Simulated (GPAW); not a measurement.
# The band structure of CaC₂

CaC₂ (space group Immm, No. 71); a = 3.790 Å, b = 4.887 Å and c = 5.360 Å. The plot shows bands taken from an LDA calculation by GPAW (a plane-wave cutoff of 600 eV). Dots are the computed points. Zero is the top of the valence band.

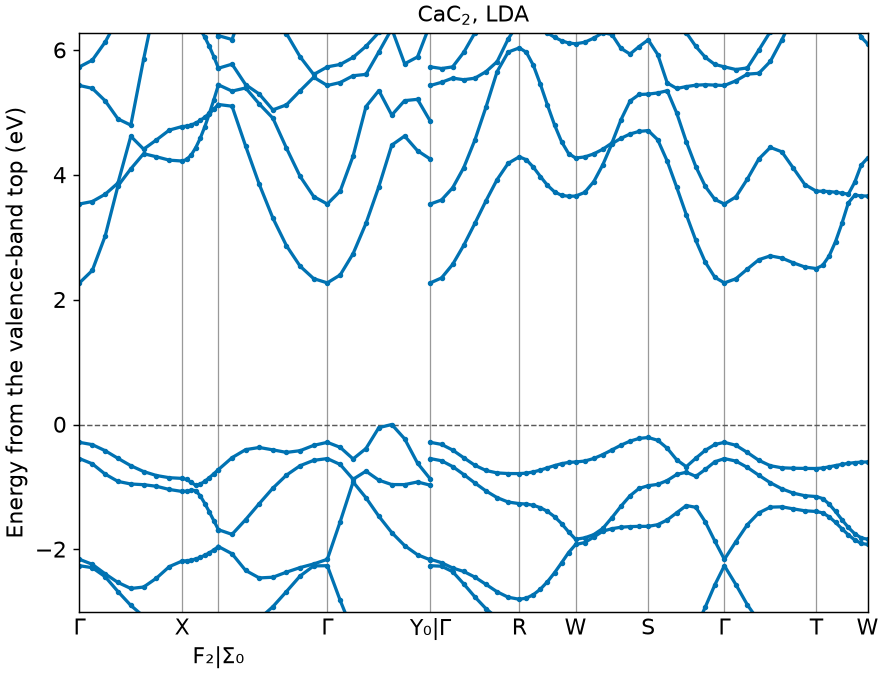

**Where on the path does the valence band peak?** Between Y₀ and Γ (about 38 % of the way from Y₀).

**Where is the bottom of the conduction band?** At Γ.

**Is the gap on this path direct, and how large is it?** Indirect, 2.27 eV; the smallest vertical gap is 2.56 eV.

LDA as a rule gives too small a gap, so the measured one is probably larger. Whether CaC₂ takes this structure at room conditions isn't tested here.

Measured cost of this study's runs, whether or not they are used above (GPAW, LDA, CaC2, 3 atoms, cutoff 600 eV), all on 4 MPI ranks of Arm Neoverse V1, shared host:

| run | k-mesh | wall time |
| --- | --- | --- |
| SCF | 8×8×8 | 20 s |
| bands | – | 14 s |

Each time is that of one step. Some steps read the files of earlier runs, which need not all be listed here.
